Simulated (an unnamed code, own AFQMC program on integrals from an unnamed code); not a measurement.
# N2 (triplet): AFQMC on the coupled-cluster ladder at distance N1–N2 = 1.035 Å, 6-31G, part 2 of 2

unnamed code, Gaussian basis, and an in-house AFQMC program on its integrals; all values are calculated; 6-31G, frozen cores. Earlier steps stand in the parts before.

### Step 12. CCSDT(Q) on UHF

The input, in.yaml:

```yaml
crystal:
  periodic: [false, false, false]
  atoms:
    - {symbol: N, position_ang: [0.000000, 0.000000, 0.000000]}
    - {symbol: N, position_ang: [0.000000, 0.000000, 1.035000]}
basis:
  gaussian: {orbitals: 6-31G}
magnetization: {spin_polarized: true, initial_magnetization: 2}
correlation: {method: ccsdt_q, electrons: outside_noble_gas}
```

Command:

```sh
$ dft run in.yaml --threads 1 --pin off --events-out ev --progress --plain --max-ram 24576MiB --backend cuda --devices 0, --max-vram 18GiB
```

Output:

```text
Functional definition: HF
  name "HF"
  cite "Fock, Z. Phys. 61, 126 (1930) doi:10.1007/BF01340294"
  parent pbe
  exchange = exact_x
  correlation = 0
406 factors; integrals over basis functions are off by at most 2.4e-8 eV
mean field evaluation 1: about -2953.2526 eV, gradient 7.5e0 eV
mean field evaluation 2: about -2953.2709 eV, gradient 7.5e0 eV
mean field evaluation 4: about -2953.6176 eV, gradient 4.7e-1 eV
mean field evaluation 8: about -2953.6195 eV, gradient 2.8e-2 eV
mean field evaluation 16: about -2953.6192 eV, gradient 1.7e-5 eV
mean field evaluation 32: about -2953.7797 eV, gradient 2.3e-6 eV
mean field evaluation 64: about -2953.6192 eV, gradient 5.1e-5 eV
mean field evaluation 96: about -2954.0604 eV, gradient 7.2e-1 eV
mean field evaluation 128: about -2954.0805 eV, gradient 2.3e-2 eV
mean field evaluation 160: about -2952.9606 eV, gradient 9.3e-1 eV
mean field evaluation 192: about -2952.9752 eV, gradient 3.9e-1 eV
mean field evaluation 224: about -2953.6192 eV, gradient 5.3e-6 eV
mean field evaluation 256: about -2952.9702 eV, gradient 3.1e-4 eV
mean field -2954.07485033 eV, -108.5602484056 hartree, gradient 1.8e-6 eV, S^2 2.004829; 13 other end points of the search recorded, 0 dependent functions left out
determinant -2954.07485033 eV, -108.5602484056 hartree, with singles and doubles -2958.37230951 eV, -108.7181771179 hartree
determinant -2953.77966334 eV, -108.5494004840 hartree, with singles and doubles -2959.08893426 eV, -108.7445125916 hartree
determinant -2953.61915505 eV, -108.5435019133 hartree, with singles and doubles -2959.07908179 eV, -108.7441505201 hartree
determinant -2952.97015474 eV, -108.5196515915 hartree, with singles and doubles -2957.08180476 eV, -108.6707519428 hartree
determinant -2954.07485033 eV, -108.5602484056 hartree, with singles and doubles -2958.38279483 eV, -108.7185624462 hartree
determinant -2953.77966334 eV, -108.5494004840 hartree, with singles and doubles -2959.09773775 eV, -108.7448361138 hartree
determinant -2953.61915505 eV, -108.5435019133 hartree, with singles and doubles -2959.07923751 eV, -108.7441562425 hartree
mean field evaluation 288: about -2953.6192 eV, gradient 7.3e-6 eV
2 core orbitals not correlated: weight in the atoms' cores, before any rotation towards them, 1.000 or more for the frozen orbitals, at most 0.000 for the correlated occupied ones
reference -2953.61915505 eV, -108.5435019133 hartree; 6, 4 occupied and 10, 12 virtual orbitals, 406 factors
second order -5.37392790 eV of doubles, -0.00000000 eV of singles
cycle   1  -5.16971249 eV  change   -1.4e-1 eV  update   6.8e-2
cycle   2  -5.50125626 eV  change   -3.3e-1 eV  update   2.9e-2
cycle   3  -5.63297735 eV  change   -1.3e-1 eV  update   1.4e-2
cycle   4  -5.63157805 eV  change    1.4e-3 eV  update   4.7e-3
cycle   5  -5.63612684 eV  change   -4.5e-3 eV  update   1.3e-3
cycle   6  -5.63614505 eV  change   -1.8e-5 eV  update   5.0e-4
cycle   7  -5.63606816 eV  change    7.7e-5 eV  update   2.1e-4
cycle   8  -5.63613577 eV  change   -6.8e-5 eV  update   9.5e-5
cycle   9  -5.63611032 eV  change    2.5e-5 eV  update   4.3e-5
cycle  10  -5.63613374 eV  change   -2.3e-5 eV  update   1.7e-5
cycle  11  -5.63613340 eV  change    3.4e-7 eV  update   7.1e-6
cycle  12  -5.63613214 eV  change    1.3e-6 eV  update   2.9e-6
cycle  13  -5.63612995 eV  change    2.2e-6 eV  update   1.6e-6
cycle  14  -5.63612920 eV  change    7.5e-7 eV  update   7.9e-7
perturbative correction -0.04319307 eV, -0.0015873161 hartree
WARN: these amplitudes may be one of several solutions (largest doubles amplitude 0.13, level shift 2.18 eV)
Total energy: -2959.29847733 eV, -108.7522131572 hartree
```

It took 28 s on 1 × NVIDIA H100 80GB HBM3 with 1 thread of AMD EPYC 7R13 (Zen 3), shared host; peak host memory 0.78 GiB.

From the report: ⟨S²⟩ of the determinant 2.013 (pure triplet: 2.00); correlation -5.6793 eV; T1 0.013; largest double amplitude 0.13. The report flags that the cluster equations may have other roots.

### Step 13. CCSDTQ on UHF

in.yaml: that of step 12 with these lines changed.

```diff
@@ -8,2 +8,2 @@
 magnetization: {spin_polarized: true, initial_magnetization: 2}
-correlation: {method: ccsdt_q, electrons: outside_noble_gas}
+correlation: {method: ccsdtq, electrons: outside_noble_gas}
```

The command is unchanged.

Output:

```text
Functional definition: HF
  name "HF"
  cite "Fock, Z. Phys. 61, 126 (1930) doi:10.1007/BF01340294"
  parent pbe
  exchange = exact_x
  correlation = 0
406 factors; integrals over basis functions are off by at most 2.4e-8 eV
mean field evaluation 1: about -2953.2526 eV, gradient 7.5e0 eV
mean field evaluation 2: about -2953.2709 eV, gradient 7.5e0 eV
mean field evaluation 4: about -2953.6176 eV, gradient 4.7e-1 eV
mean field evaluation 8: about -2953.6195 eV, gradient 2.8e-2 eV
mean field evaluation 16: about -2953.6192 eV, gradient 1.7e-5 eV
mean field evaluation 32: about -2953.7797 eV, gradient 2.3e-6 eV
mean field evaluation 64: about -2953.6192 eV, gradient 5.1e-5 eV
mean field evaluation 96: about -2954.0604 eV, gradient 7.2e-1 eV
mean field evaluation 128: about -2954.0805 eV, gradient 2.3e-2 eV
mean field evaluation 160: about -2952.9606 eV, gradient 9.3e-1 eV
mean field evaluation 192: about -2952.9752 eV, gradient 3.9e-1 eV
mean field evaluation 224: about -2953.6192 eV, gradient 5.3e-6 eV
mean field evaluation 256: about -2952.9702 eV, gradient 3.1e-4 eV
mean field -2954.07485033 eV, -108.5602484056 hartree, gradient 1.8e-6 eV, S^2 2.004829; 13 other end points of the search recorded, 0 dependent functions left out
determinant -2954.07485033 eV, -108.5602484056 hartree, with singles and doubles -2958.37230951 eV, -108.7181771179 hartree
determinant -2953.77966334 eV, -108.5494004840 hartree, with singles and doubles -2959.08893426 eV, -108.7445125916 hartree
determinant -2953.61915505 eV, -108.5435019133 hartree, with singles and doubles -2959.07908179 eV, -108.7441505201 hartree
determinant -2952.97015474 eV, -108.5196515915 hartree, with singles and doubles -2957.08180476 eV, -108.6707519428 hartree
determinant -2954.07485033 eV, -108.5602484056 hartree, with singles and doubles -2958.38279483 eV, -108.7185624462 hartree
determinant -2953.77966334 eV, -108.5494004840 hartree, with singles and doubles -2959.09773775 eV, -108.7448361138 hartree
determinant -2953.61915505 eV, -108.5435019133 hartree, with singles and doubles -2959.07923751 eV, -108.7441562425 hartree
mean field evaluation 288: about -2953.6192 eV, gradient 7.3e-6 eV
2 core orbitals not correlated: weight in the atoms' cores, before any rotation towards them, 1.000 or more for the frozen orbitals, at most 0.000 for the correlated occupied ones
reference -2953.61915505 eV, -108.5435019133 hartree; 6, 4 occupied and 10, 12 virtual orbitals, 406 factors
second order -5.37392790 eV of doubles, -0.00000000 eV of singles
cycle   1  -5.16971414 eV  change   -1.4e-1 eV  update   6.8e-2
cycle   2  -5.53438058 eV  change   -3.6e-1 eV  update   3.2e-2
cycle   3  -5.66601352 eV  change   -1.3e-1 eV  update   1.6e-2
cycle   4  -5.67380984 eV  change   -7.8e-3 eV  update   5.1e-3
cycle   5  -5.67807261 eV  change   -4.3e-3 eV  update   1.5e-3
cycle   6  -5.67719137 eV  change    8.8e-4 eV  update   6.1e-4
cycle   7  -5.67716275 eV  change    2.9e-5 eV  update   2.9e-4
cycle   8  -5.67736030 eV  change   -2.0e-4 eV  update   1.4e-4
cycle   9  -5.67729826 eV  change    6.2e-5 eV  update   6.5e-5
cycle  10  -5.67733850 eV  change   -4.0e-5 eV  update   2.8e-5
cycle  11  -5.67733914 eV  change   -6.5e-7 eV  update   1.2e-5
cycle  12  -5.67733423 eV  change    4.9e-6 eV  update   6.6e-6
cycle  13  -5.67733615 eV  change   -1.9e-6 eV  update   4.0e-6
cycle  14  -5.67733326 eV  change    2.9e-6 eV  update   2.5e-6
cycle  15  -5.67733281 eV  change    4.6e-7 eV  update   1.4e-6
cycle  16  -5.67733263 eV  change    1.8e-7 eV  update   5.7e-7
WARN: these amplitudes may be one of several solutions (largest doubles amplitude 0.13, level shift 2.18 eV)
Total energy: -2959.29648768 eV, -108.7521400390 hartree
```

It took 33 s on 1 × NVIDIA H100 80GB HBM3 with 1 thread of AMD EPYC 7R13 (Zen 3), shared host; peak host memory 0.82 GiB.

From the report: ⟨S²⟩ of the determinant 2.013 (pure triplet: 2.00); correlation -5.6773 eV; T1 0.013; largest double amplitude 0.13. The report flags that the cluster equations may have other roots.

### Step 14. Phaseless AFQMC, CISD trial on UHF

It reads the integrals that the CCSD(T) run on this determinant wrote.

Command:

```sh
$ afqmc ham --method phaseless --trial cisd --walkers 4000 --populations 20 --least-time 60 --time-step 0.005 --steps-per-block 50 --equilibration-blocks 28 --max-blocks 4000 --target-error 0.00019 --factor-cut 1e-05 --start spin_pure --seed 4487 --release-times 0.24,0.51,0.99,1.62,2.4 --release-step 0.03 --release-every 3 --taylor-order 6
```

Output:

```text
orbitals 16  electrons 6 4  factors 95 of 268
reference energy -108.54349886 Eh
CCSD correlation -0.20065422 Eh in 10 cycles, weight of the determinant in the CISD state 0.9102
energy of the start -108.743701 Eh
 block  time / (1/Eh)  mean weight  energy / Eh
     1     0.250  0.9996  -108.742198
     2     0.500  1.0001  -108.744830
     3     0.750  1.0000  -108.746369
     4     1.000  1.0001  -108.748515
     5     1.250  0.9999  -108.749193
     6     1.500  1.0001  -108.748538
     7     1.750  0.9998  -108.750817
     8     2.000  0.9998  -108.751555
     9     2.250  0.9998  -108.751433
    10     2.500  0.9997  -108.749439
    15     3.750  1.0001  -108.750752
    22     5.500  1.0000  -108.749581
    29     7.250  0.9999  -108.752304
    36     9.000  1.0000  -108.750842
    43    10.750  0.9999  -108.748107
    50    12.500  1.0001  -108.751539
    57    14.250  1.0000  -108.748735
    64    16.000  1.0002  -108.749116
    71    17.750  0.9998  -108.750521
    78    19.500  1.0001  -108.749837
    85    21.250  1.0001  -108.748129
    92    23.000  1.0001  -108.750863
    99    24.750  1.0004  -108.749719
   106    26.500  1.0002  -108.747887
   113    28.250  1.0001  -108.748826
   120    30.000  0.9998  -108.749789
   127    31.750  1.0001  -108.746971
   134    33.500  1.0000  -108.749388
   141    35.250  0.9999  -108.748598
   148    37.000  1.0002  -108.750143
   155    38.750  0.9999  -108.747995
   162    40.500  1.0001  -108.747106
   169    42.250  1.0001  -108.748858
   176    44.000  1.0002  -108.748310
   183    45.750  0.9999  -108.749109
   190    47.500  1.0003  -108.748100
   197    49.250  0.9999  -108.749593
   204    51.000  1.0001  -108.748472
   211    52.750  1.0002  -108.748826
   218    54.500  1.0002  -108.750121
   225    56.250  1.0002  -108.751749
   232    58.000  1.0001  -108.748112
   239    59.750  1.0003  -108.749479
   246    61.500  1.0001  -108.749327
   253    63.250  1.0000  -108.754247
   260    65.000  0.9999  -108.748833
   267    66.750  0.9999  -108.750222
   274    68.500  1.0001  -108.750396
   281    70.250  1.0002  -108.749091
   288    72.000  0.9998  -108.749175
   295    73.750  0.9995  -108.749255
   302    75.500  0.9999  -108.748973
   309    77.250  0.9999  -108.749039
error from the spread of 20 populations
released: time / (1/Eh)  energy / Eh  error  mean overlap
  0.24  -108.750682  0.001588  1.0008
  0.51  -108.751228  0.000164  1.0015
  0.99  -108.751469  0.000179  1.0034
  1.62  -108.765132  0.016094  1.0067
  2.40  -108.751053  0.000790  1.0088
energy -108.749494 +/- 0.000086 Eh
```

Energy -2959.2245 ± 0.0023 eV. Caveats: constraint bias not in the error; other roots.

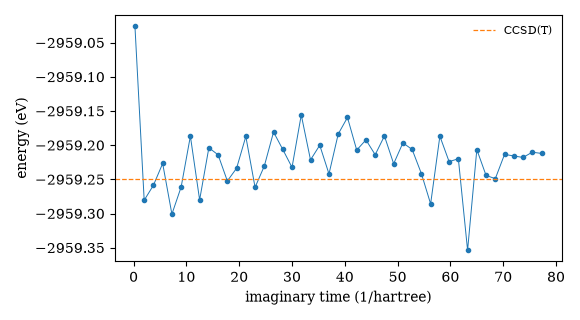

Block energies along the walk.

### Step 15. Phaseless AFQMC, single-determinant trial on UHF

It reads the integrals that the CCSD(T) run on this determinant wrote.

Command:

```sh
$ afqmc ham --method phaseless --trial hf --walkers 4000 --populations 20 --least-time 40 --time-step 0.005 --steps-per-block 20 --equilibration-blocks 112 --max-blocks 4000 --target-error 0.0009500000000000001 --factor-cut 1e-05 --start spin_pure --seed 4601 --taylor-order 6
```

Output:

```text
orbitals 16  electrons 6 4  factors 95 of 268
reference energy -108.54349886 Eh
CCSD correlation -0.20065422 Eh in 10 cycles, weight of the determinant in the CISD state 0.9102
energy of the start -108.543736 Eh
 block  time / (1/Eh)  mean weight  energy / Eh
     1     0.100  1.0007  -108.592253
     2     0.200  1.0010  -108.623029
     3     0.300  1.0016  -108.649192
     4     0.400  1.0012  -108.668034
     5     0.500  1.0013  -108.686010
     6     0.600  1.0009  -108.696058
     7     0.700  1.0009  -108.708539
     8     0.800  1.0006  -108.713191
     9     0.900  1.0007  -108.716937
    10     1.000  1.0005  -108.723626
    11     1.100  1.0002  -108.727015
    16     1.600  1.0004  -108.740887
    21     2.100  0.9998  -108.739895
    26     2.600  0.9997  -108.745090
    31     3.100  0.9995  -108.742121
    36     3.600  1.0001  -108.736922
    41     4.100  0.9999  -108.738795
    46     4.600  1.0002  -108.736181
    51     5.100  1.0001  -108.744428
    56     5.600  1.0000  -108.743602
    61     6.100  1.0000  -108.728076
    66     6.600  0.9999  -108.734150
    71     7.100  1.0000  -108.739565
    76     7.600  1.0006  -108.733031
    81     8.100  1.0004  -108.742666
    86     8.600  0.9994  -108.742206
    91     9.100  0.9997  -108.727700
    96     9.600  1.0000  -108.731545
   101    10.100  0.9998  -108.728667
   106    10.600  1.0002  -108.738209
   111    11.100  1.0003  -108.736816
   116    11.600  0.9997  -108.734378
   121    12.100  1.0001  -108.733020
   126    12.600  1.0001  -108.732694
   131    13.100  0.9997  -108.726736
   136    13.600  1.0001  -108.726212
   141    14.100  1.0002  -108.737989
   146    14.600  1.0009  -108.760160
   151    15.100  0.9997  -108.739510
   156    15.600  0.9999  -108.731248
   161    16.100  0.9997  -108.733565
   166    16.600  1.0000  -108.744793
   171    17.100  0.9995  -108.724715
   176    17.600  0.9996  -108.725306
   181    18.100  1.0000  -108.740279
   186    18.600  0.9998  -108.726724
   191    19.100  1.0001  -108.735419
   196    19.600  0.9998  -108.735950
   201    20.100  0.9998  -108.743584
   206    20.600  1.0002  -108.736533
   211    21.100  1.0002  -108.742573
   216    21.600  0.9996  -108.747523
   221    22.100  1.0001  -108.738554
   226    22.600  0.9999  -108.736459
   231    23.100  1.0002  -108.739109
error from the spread of 20 populations
energy -108.735646 +/- 0.000871 Eh
```

Hardware: 1 × NVIDIA H100 80GB HBM3 with 2 threads of AMD EPYC 7R13 (Zen 3), shared host.

Energy -2958.8477 ± 0.0237 eV. Caveats: constraint bias not in the error; other roots.

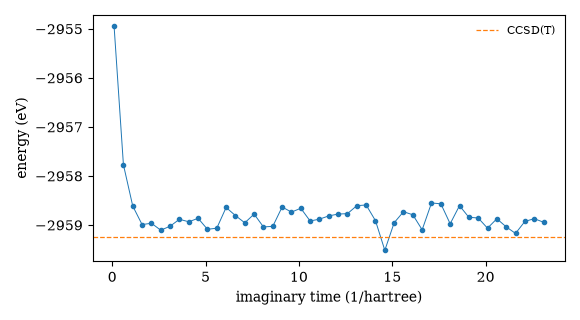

Block energies along the walk.

### Step 16. Free-projection AFQMC, CISD trial on UHF

It reads the integrals that the CCSD(T) run on this determinant wrote.

Command:

```sh
$ afqmc ham --method free --trial cisd --walkers 4000 --time-step 0.03 --max-blocks 4000 --target-error 0.00038 --factor-cut 1e-05 --seed 361 --times 0,0.21,0.42,0.81,1.2,1.8,2.4,3 --taylor-order 8
```

Output:

```text
orbitals 16  electrons 6 4  factors 95 of 268
reference energy -108.54349886 Eh
CCSD correlation -0.20065422 Eh in 10 cycles, weight of the determinant in the CISD state 0.9102
repeat  energy at the last time / Eh  error
    10  -108.754511  0.002327
    20  -108.753539  0.001157
    30  -108.753109  0.000777
    40  -108.753003  0.000584
    50  -108.752815  0.000472
    60  -108.752676  0.000395
    70  -108.752608  0.000340
time / (1/Eh)  energy / Eh  error  mean overlap
  0.00  -108.744125  0.000033  1.0985
  0.21  -108.748326  0.000043  1.0986
  0.42  -108.750086  0.000045  1.0995
  0.81  -108.751442  0.000049  1.1019
  1.20  -108.751890  0.000044  1.1039
  1.80  -108.752173  0.000055  1.1083
  2.40  -108.752203  0.000068  1.1116
  3.00  -108.752596  0.000336  1.1207
energy -108.752596 +/- 0.000336 Eh
```

Energy -2959.3089 ± 0.0091 eV. The run doesn't count as converged. Caveats: remainder of the start not in the error; phase noise grows fast; other roots.

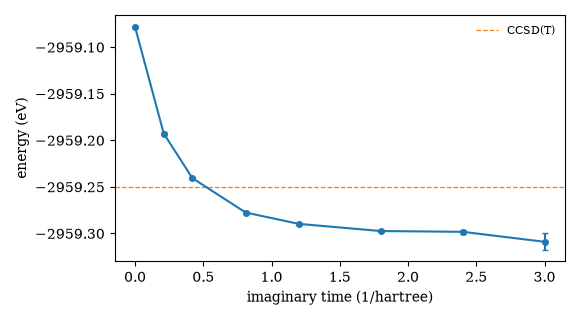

Energy against projection time, with error bars.

### Step 17. Free-projection AFQMC, CISD trial on UHF (settings varied)

It reads the integrals that the CCSD(T) run on this determinant wrote.

Command:

```sh
$ afqmc ham --method free --trial cisd --walkers 50 --time-step 0.01 --max-blocks 30 --target-error 0.00076 --factor-cut 1e-05 --seed 2353 --times 0.0,0.5,1.0,2.0,3.0,4.0 --taylor-order 10
```

Output:

```text
orbitals 16  electrons 6 4  factors 95 of 268
reference energy -108.54349886 Eh
CCSD correlation -0.20065422 Eh in 10 cycles, weight of the determinant in the CISD state 0.9102
repeat  energy at the last time / Eh  error
    10  -108.748871  0.001613
    20  -108.750578  0.001324
    30  -108.751238  0.001045
time / (1/Eh)  energy / Eh  error  mean overlap
  0.00  -108.744341  0.000457  1.0992
  0.50  -108.750681  0.000490  1.0924
  1.00  -108.752541  0.000673  1.0820
  2.00  -108.751720  0.000755  1.0999
  3.00  -108.752415  0.001120  1.1101
  4.00  -108.751238  0.001045  1.1627
energy -108.751238 +/- 0.001045 Eh
```

Energy -2959.2719 ± 0.0284 eV. Caveats: remainder of the start not in the error; other roots.

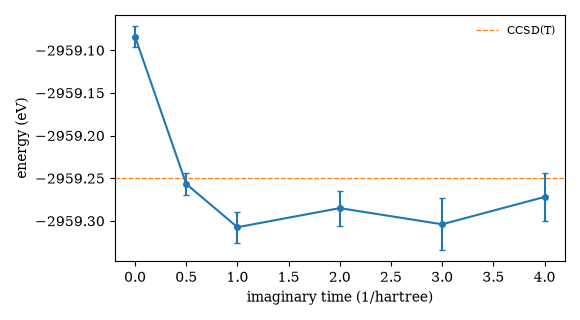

Energy against projection time, with error bars.

### Step 18. AFQMC on the ladder

The full CI on restricted orbitals is not used as the yardstick for these unrestricted rows.

On the UHF determinant, counted from CCSDTQ (a yardstick, not exact):

| level | energy (eV) | from CCSDTQ (kJ/mol) | statistical error (kJ/mol) |
| --- | --- | --- | --- |
| HF | -2953.6191 | +547.8 |  |
| MP2 | -2958.9930 | +29.3 |  |
| CCSD | -2959.0792 | +21.0 |  |
| CCSD(T) | -2959.2499 | +4.5 |  |
| CCSDT(Q) | -2959.2985 | -0.2 |  |
| CCSDTQ | -2959.2965 | 0.0 |  |
| Phaseless AFQMC, CISD trial, step 0.005, 4000 walkers | -2959.2245 | +6.9 | 0.2 |
| Phaseless AFQMC, single-determinant trial, step 0.005, 4000 walkers | -2958.8477 | +43.3 | 2.3 |
| Free-projection AFQMC, CISD trial, step 0.01, 50 walkers | -2959.2719 | +2.4 | 2.7 |

The functionals' totals stand on their own zeros and serve differences with other points: PBE -2966.828 eV; r2SCAN -2968.366 eV; PBE0 -2966.514 eV; B3LYP -2969.922 eV; wB97M-V -2968.911 eV; B2PLYP -2966.375 eV.

### Step 19. What came out

What follows sums up all 2 parts.

| quantity | value |
| --- | --- |
| CCSD(T) on UHF from CCSDTQ | +4.5 kJ/mol |
| Phaseless AFQMC, CISD trial on UHF from CCSDTQ | +6.9 ± 0.2 kJ/mol |
| Phaseless AFQMC, single-determinant trial on UHF from CCSDTQ | +43.3 ± 2.3 kJ/mol |

**Reading.** On UHF the phaseless walk with the CISD trial lies +6.9 kJ/mol from CCSDTQ, 31 times its error bar. A single-determinant trial moves the result by +36.4 kJ/mol. Error bars are statistical and leave out the constraint, the time step and what remains of the start.
